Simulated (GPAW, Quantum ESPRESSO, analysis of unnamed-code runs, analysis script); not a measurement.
# Where V_O puts its levels in SnO2 (P4_2/mnm) (Quantum ESPRESSO)

Aim: transition levels and formation energies of V_O in SnO2 (P4_2/mnm), from a cell of 36 host atoms with 1 O taken out.

Method: Quantum ESPRESSO plane-wave DFT, PBEsol, GBRV 1.5 PBEsol potentials, in Quantum ESPRESSO 7.5.

## (1) Starting point

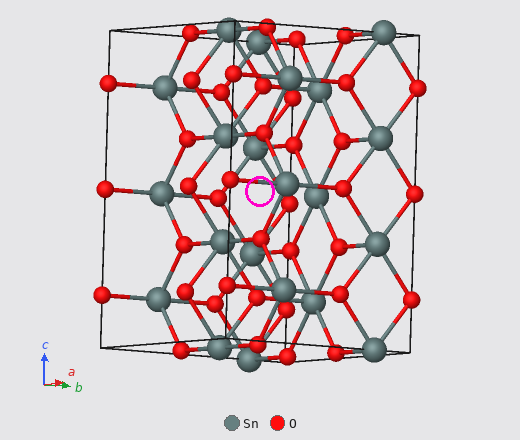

The cell as given, slightly off an axis (tin teal, oxygen red). A ring marks the centre wherever it is empty. Some periodic images of atoms are drawn too.

The cell holds 35 atoms: 12 Sn and 23 O. Its edges and angles: a = 6.749 Å, b = 6.749 Å, c = 9.642 Å, α = 90.0°, β = 90.0°, γ = 90.0°. It derives from SnO2 (space group P4_2/mnm). Nearest the centre at fractional (0.500, 0.694, 0.500): Sn14 at 2.07 Å, Sn27 at 2.07 Å, Sn16 at 2.07 Å, O18 at 2.61 Å, O32 at 2.93 Å, O23 at 2.93 Å, O20 at 2.93 Å, O35 at 2.93 Å.

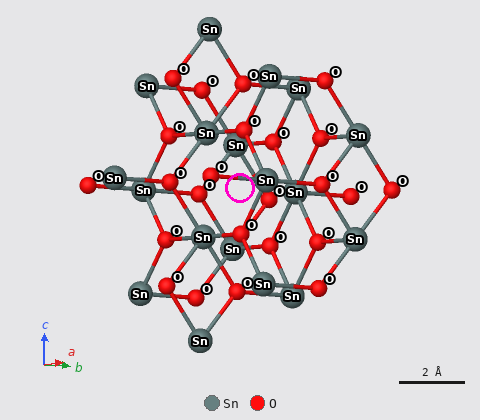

The atoms within 5 Å of the centre. A ring marks the centre wherever it is empty.

Coordinates:

```xyz
35
Lattice="4.7726 4.7726 0.0000 -4.7726 4.7726 0.0000 0.0000 0.0000 9.6416" Properties=species:S:1:pos:R:3 pbc="T T T"
Sn   -2.3863    2.3863    1.6069
Sn    2.3863    2.3863    1.6069
Sn    0.0000    0.0000    0.0000
Sn    0.0000    4.7726    0.0000
O    -3.8481    3.8481    1.6069
O     0.9244    3.8481    1.6069
O    -0.9244    0.9244    1.6069
O    -0.9244    5.6970    1.6069
O     1.4618    1.4618    0.0000
O     1.4618    6.2344    0.0000
O    -1.4618    3.3107    0.0000
O     3.3107    3.3107    0.0000
Sn   -2.3863    2.3863    4.8208
Sn    2.3863    2.3863    4.8208
Sn    0.0000    0.0000    3.2139
Sn    0.0000    4.7726    3.2139
O    -3.8481    3.8481    4.8208
O     0.9244    3.8481    4.8208
O    -0.9244    0.9244    4.8208
O     1.4618    1.4618    3.2139
O     1.4618    6.2344    3.2139
O    -1.4618    3.3107    3.2139
O     3.3107    3.3107    3.2139
Sn   -2.3863    2.3863    8.0347
Sn    2.3863    2.3863    8.0347
Sn    0.0000    0.0000    6.4278
Sn    0.0000    4.7726    6.4278
O    -3.8481    3.8481    8.0347
O     0.9244    3.8481    8.0347
O    -0.9244    0.9244    8.0347
O    -0.9244    5.6970    8.0347
O     1.4618    1.4618    6.4278
O     1.4618    6.2344    6.4278
O    -1.4618    3.3107    6.4278
O     3.3107    3.3107    6.4278
```

Screening for the image-charge correction: ε∞ = (4.58, 4.58, 4.84) along x, y and z, ε0 = (13.34, 13.34, 10.15) along x, y and z, from a response run on this crystal (DFPT, PBEsol, ph.x of Quantum ESPRESSO) at that run's own cell.

The cell's shortest repeat is 6.7 Å.

## (2) Quantum ESPRESSO: the charge states

Each charge needs its own total energy at its own relaxed structure. The first state starts from small random displacements of the atoms near the defect, and the others from the structure of a charge already relaxed. A uniform background keeps charged cells neutral.

Method: Quantum ESPRESSO plane-wave DFT, PBEsol, GBRV 1.5 PBEsol potentials. One state in full; the table below says how the others differ.

File pw.in:

```
&CONTROL
  calculation = 'relax'
  prefix = 'pwscf'
  outdir = './tmp'
  pseudo_dir = './pseudo'
  tprnfor = .true.
  disk_io = 'low'
  nstep = 70
  forc_conv_thr = 0.00097
  etot_conv_thr = 0.0001
/
&SYSTEM
  ibrav = 0
  nat = 35
  ntyp = 2
  ecutwfc = 40
  ecutrho = 324
  nbnd = 156
  occupations = 'fixed'
  tot_charge = 2
  nosym = .true.
/
&ELECTRONS
  conv_thr = 4d-08
  electron_maxstep = 100
  mixing_beta = 0.5
/
&IONS
  ion_dynamics = 'bfgs'
/
ATOMIC_SPECIES
Sn   118.7100 sn_pbesol_v1.4.uspp.F.UPF
O     15.9990 o_pbesol_v1.2.uspp.F.UPF
CELL_PARAMETERS angstrom
   4.7725549176    4.7725549176    0.0000000000
  -4.7725549176    4.7725549176    0.0000000000
   0.0000000000    0.0000000000    9.6416253861
ATOMIC_POSITIONS crystal
Sn     0.0000000001    0.5000000000    0.1666666667
Sn     0.5000000000    0.0000000000    0.1666666667
[... 11 atom lines left out ...]
Sn     0.4959531700   -0.0061481744    0.5005866744
[... 1 atom line left out ...]
Sn     0.4926193101    0.4995833895    0.3329968099
[... 1 atom line left out ...]
O      0.4930575427    0.3084415026    0.5010152567
[... 1 atom line left out ...]
O      0.3115984179    0.0031371469    0.3304484128
O      0.8057175432    0.4983700113    0.3282911370
O      0.1940391650    0.4990316465    0.3281975261
O      0.6863410750    0.0005239908    0.3328493330
[... 3 atom lines left out ...]
Sn     0.5041768217    0.4938817832    0.6666868356
[... 4 atom lines left out ...]
O      0.2999888698    0.0023153385    0.6688429350
O      0.8068525178    0.5073741050    0.6669786162
O      0.1993388188    0.4991993551    0.6699813690
O      0.6889617401   -0.0053636630    0.6680089569
K_POINTS crystal
1
0.25 0.25 0.25 1.0
```

File pp_potential.in:

```
&INPUTPP
  prefix = 'pwscf'
  outdir = './tmp'
  filplot = 'potential.dat'
  plot_num = 11
/
&PLOT
  nfile = 1
  filepp(1) = 'potential.dat'
  iflag = 3
  output_format = 6
  fileout = 'potential.cube'
/
```

Launch:

```bash
OMP_NUM_THREADS=1 mpirun -n 8 pw.x -in pw.in > pw.out
OMP_NUM_THREADS=1 mpirun -n 8 pp.x -in pp_potential.in > pp_potential.out
```

The log of the run:

```text
[shortened: banners, details of potentials and solvers, and blank lines are left out]
     one sub-group per band group will be used
     scalapack distributed-memory algorithm (size of sub-group:  2*  2 procs)
     bravais-lattice index     =            0
     lattice parameter (alat)  =      12.7545  a.u.
     unit-cell volume          =    2964.0035 (a.u.)^3
     number of atoms/cell      =           35
     number of atomic types    =            2
     number of electrons       =       304.00
     number of Kohn-Sham states=          156
     kinetic-energy cutoff     =      40.0000  Ry
     charge density cutoff     =     324.0000  Ry
     scf convergence threshold =      4.0E-08
     mixing beta               =       0.5000
     number of iterations used =            8  plain     mixing
     energy convergence thresh.=      1.0E-04
     force convergence thresh. =      9.7E-04
     Exchange-correlation= SLA  PW   PSX  PSC
                           (   1   4  10   8   0   0   0)
     nstep                     =           70
     crystal axes: (cart. coord. in units of alat)
               a(1) = (   0.707107   0.707107   0.000000 )
               a(2) = (  -0.707107   0.707107   0.000000 )
               a(3) = (   0.000000   0.000000   1.428513 )
     PseudoPot. # 1 for Sn read from file:
     sn_pbesol_v1.4.uspp.F.UPF
     Pseudo is Ultrasoft + core correction, Zval = 14.0
[...]
PseudoPot. # 2 for O  read from file:
     o_pbesol_v1.2.uspp.F.UPF
     Pseudo is Ultrasoft + core correction, Zval =  6.0
[...]
atomic species   valence    mass     pseudopotential
     Sn               14.00   118.71000     Sn( 1.00)
[...]
Total force =     0.003371     Total SCF correction =     0.000036
[...]
number of scf cycles    =  19
     number of bfgs steps    =  18
     energy             old  =   -2650.5522434312 Ry
     energy             new  =   -2650.5522677348 Ry
     CASE: energy            _new < energy            _old
     new trust radius        =       0.0040411021 bohr
[...]
ATOMIC_POSITIONS (crystal)
Sn              -0.0007216949        0.5031951714        0.1655426158
[...]
Self-consistent Calculation
     iteration #  1     ecut=    40.00 Ry     beta= 0.50
     total energy              =   -2650.55228155 Ry
     estimated scf accuracy    <       0.00001588 Ry
     iteration #  2     ecut=    40.00 Ry     beta= 0.50
[...]
total energy              =   -2650.55228459 Ry
     estimated scf accuracy    <          4.4E-10 Ry
     iteration #  8     ecut=    40.00 Ry     beta= 0.50
[...]
k = 0.0000 0.3536 0.1750 ( 12665 PWs)   bands (ev):
   -12.5776 -12.2631 -12.1858 -12.0979 -12.0789 -12.0206 -11.7858 -11.7235
[...]
highest occupied, lowest unoccupied level (ev):     8.6441   10.7336
!    total energy              =   -2650.55228459 Ry
     estimated scf accuracy    <          1.3E-10 Ry
[...]
convergence has been achieved in   8 iterations
     Forces acting on atoms (cartesian axes, Ry/au):
     atom    1 type  1   force =    -0.00024844    0.00005979    0.00005824
[...]
Total force =     0.002909     Total SCF correction =     0.000052
[...]
bfgs converged in  20 scf cycles and  19 bfgs steps
[...]
End of BFGS Geometry Optimization
     Final energy             =   -2650.5522845931 Ry
[...]
ATOMIC_POSITIONS (crystal)
Sn              -0.0007216949        0.5031951714        0.1655426158
[...]
JOB DONE.
```

The job ended after 5.8 min (8 MPI ranks of Arm Neoverse V2, shared host; peak memory 1.7 GiB; 47 min of CPU time).

The runs, on 8 MPI ranks of Arm Neoverse V2, shared host:

| charge | moment held (μB) | k-points | occupations | outcome | force calls | largest force component (eV/Å) | time |
| --- | --- | --- | --- | --- | --- | --- | --- |
| +2 | no spin | one point at (¼, ¼, ¼) | fixed | converged | 20 | 0.025 | 5.8 min |
| 0 | no spin | one point at (¼, ¼, ¼) | fixed | converged | 17 | 0.021 | 5.1 min |
| +1 | 1 | one point at (¼, ¼, ¼) | fixed | converged | 11 | 0.023 | 5.8 min |

## (3) Corrections and levels

A charged cell interacts with its periodic copies and the background. The energy of a point charge, screened by the host's static dielectric constant, removes the leading part. The potential at far atoms (Gaussian weight of 0.7 Å), less the host's and less the model's, gives a shift, which enters times the charge.

The host is the defect-free supercell at the same k-points; band edges come from the unit cell, dense mesh. Chemical potentials: O (O2 molecule) and Sn (alpha-Sn (diamond)), in the same program.

Quantum ESPRESSO, by state, in eV:

| charge | moment (μB) | energy over the host, electrons at the valence top | point-charge term | shift at far sites | its spread | correction |
| --- | --- | --- | --- | --- | --- | --- |
| +2 | 0 | 438.071 | 0.801 | -0.212 | 0.304 | 0.377 |
| 0 | 0 | 440.569 | 0.000 | -0.137 | 0.045 | 0.000 |
| +1 | 1 | 439.443 | 0.200 | -0.179 | 0.147 | 0.021 |

Potentials at atomic sites for charge +2, some of the atoms:

| atom | distance from the model charge, at the starting site (Å) | potential less the host's (eV) | point-charge model (eV) |
| --- | --- | --- | --- |
| Sn27 | 2.263 | -0.692 | -0.214 |
| Sn14 | 2.336 | -0.606 | -0.372 |
| O23 | 2.834 | -0.183 | -0.102 |
| O33 | 2.850 | -0.101 | -0.096 |
| O20 | 2.875 | -0.192 | -0.095 |
| O34 | 2.879 | -0.103 | -0.090 |
| O31 | 3.224 | -0.706 | 0.153 |
| O17 | 3.437 | -0.067 | -0.187 |
| Sn25 | 3.791 | -0.073 | 0.196 |
| O29 | 4.237 | -0.806 | 0.217 |
| Sn15 | 4.262 | 0.083 | 0.035 |
| O28 | 4.700 | 0.104 | 0.220 |
| O19 | 4.733 | -0.009 | -0.037 |
| Sn1 | 4.838 | 0.095 | 0.229 |
| O12 | 5.373 | 0.071 | 0.314 |
| O10 | 5.396 | 0.045 | 0.315 |
| O30 | 5.707 | 0.206 | 0.247 |
| Sn3 | 6.239 | 0.246 | 0.326 |

Levels between the charges obtained, the lowest state of each, in eV from the valence top:

| level | corrected | uncorrected |
| --- | --- | --- |
| (+2/+1) | 1.018 | 1.373 |
| (+1/0) | 1.104 | 1.126 |

Limit set by the element alone; other compounds of these elements are not counted. Chemical potentials from the elements' reference states: O 0.00 eV, Sn -5.26 eV. Formation energies (O-rich), with the Fermi level at the valence top and at the conduction bottom (gap 0.90 eV):

| charge | at valence top (eV) | at conduction bottom (eV) | correction included (eV) |
| --- | --- | --- | --- |
| +2 | 2.00 | 3.81 | 0.38 |
| +1 | 3.02 | 3.92 | 0.02 |
| 0 | 4.12 | 4.12 | 0.00 |

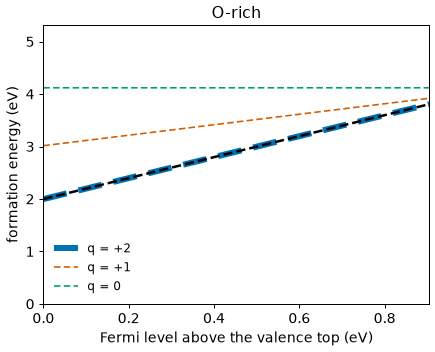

Formation energy against Fermi level; the thick line follows the lowest charge state.

Limit set by the element alone; other compounds of these elements are not counted. Chemical potentials from the elements' reference states: Sn 0.00 eV, O -2.63 eV. Formation energies (Sn-rich), with the Fermi level at the valence top and at the conduction bottom (gap 0.90 eV):

| charge | at valence top (eV) | at conduction bottom (eV) | correction included (eV) |
| --- | --- | --- | --- |
| +2 | -0.63 | 1.17 | 0.38 |
| +1 | 0.38 | 1.29 | 0.02 |
| 0 | 1.49 | 1.49 | 0.00 |

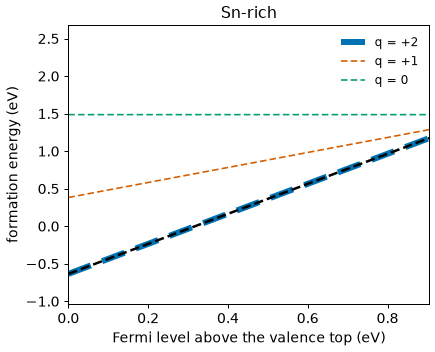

Formation energy against Fermi level; the thick line follows the lowest charge state.

## (4) Summary of results

| Property | Result |
| --- | --- |
| gap of the host | 0.90 eV |
| formation energy at charge plus 2, Fermi level at the valence top, the exchanged atoms from their elements | 2.00 eV |

With Quantum ESPRESSO, V_O has no stable level inside the gap between charges 0 and +2 (the lowest state changes at (+2/+1) 1.02 and (+1/0) 1.10 eV), in a gap of 0.90 eV. The largest correction, 0.377 eV at charge +2, is 0.801 eV from the point charge and -0.425 eV from the shift. Of the steps between neighbouring charges, (+2/+1) (1.02 eV) and (+1/0) (1.10 eV) lie outside the gap. Where such a step puts a carrier into a host band, it costs more at these k-points than at the band edge (no band-filling term is applied), and its value means little; where the carrier stays bound, the too small gap or a large relaxation puts the step outside. At charge 0 the highest filled level, taken at these k-points, reaches the height of the host's conduction bottom or passes it, so a bound state there is at best a resonance with the band. The potential shift scatters over the far sites; times the charge that is up to 0.61 eV, a measure of how far the corrections hold. Under Sn-rich conditions the lowest formation energy of the charges run is negative for Fermi levels from 0.00 to 0.32 eV. The elemental reference is the O2 molecule, taken at 0 K, with no correction of the binding and no zero-point energy. Limits: one k-point off the zone centre stands for the whole zone; periodic copies of the defect are only 6.7 Å apart; the host was not tested for a distortion of lower energy; PBEsol makes the gap too small and tends to spread out bound carriers; spin–orbit coupling, which can matter with heavy atoms, is left out.

[Logs are printed without paths, hosts, clocks, repeated set-up lines and the standing remarks that a program may print on its own settings, such as how far it seeks lower states.]

[Hosts, paths, dates, database ids (printed as entryN), source tags and the programs' standing remarks are cut or masked in the printed files.]

[Where a table of states has a column of steps, it counts the stored structures, which are thinned; the runs took as many ionic steps or more.]

[For some hosts the program warned that the k-mesh of the response run may be too coarse for force constants and the static dielectric constant; such warnings are not shown here.]
